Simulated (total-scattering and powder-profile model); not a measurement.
# Peak widths in the powder pattern of KAgF₄: size and strain

KAgF₄ in the tetragonal space group I4/mcm, a = 5.847 Å and c = 11.553 Å. The lines were simulated for Cu Kα₁ and Kα₂ radiation with everything equal but the crystallites: large ones, ones of 100 nm and 20 nm, and ones with a microstrain of 0.2 %. The left panel shows the shape that the simulation gives one line, without its neighbours; the right one shows the widths of all lines. All widths are those of the Kα₁ line alone; the Kα₂ line beside it widens the peak that is measured.

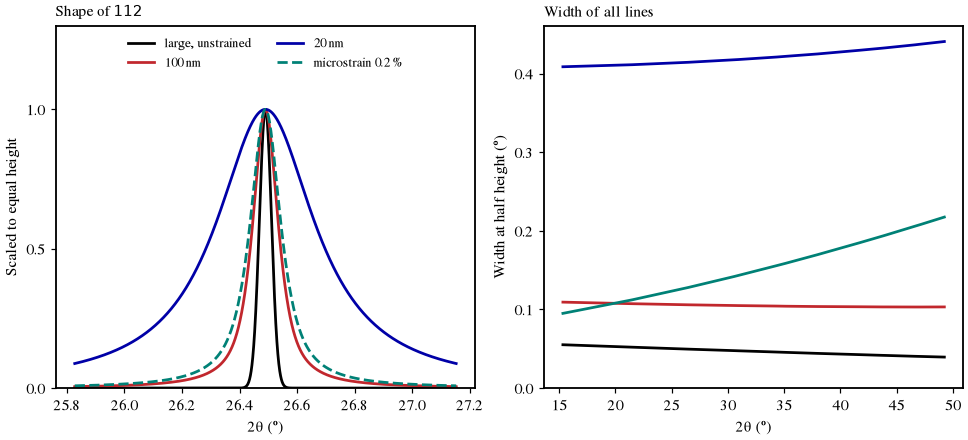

(112) at 26.5° is 0.050° wide for large, unstrained crystallites, which is the instrument's share, and 0.414° for crystallites of 20 nm. Scherrer's formula D = 0.9λ/(β cos θ), with the difference of 0.365° as β, gives 22 nm against the 20 nm put in; the two widths don't simply add, since the instrument's part is Gaussian and that of the size Lorentzian. Microstrain, a spread of the lattice constants, broadens lines by 4ε tan θ and so acts most at high angles (0.095° to 0.217° wide over this range at 0.2 %), while the size broadens them by 1/cos θ, nearly evenly at low angles. That difference tells the two apart.
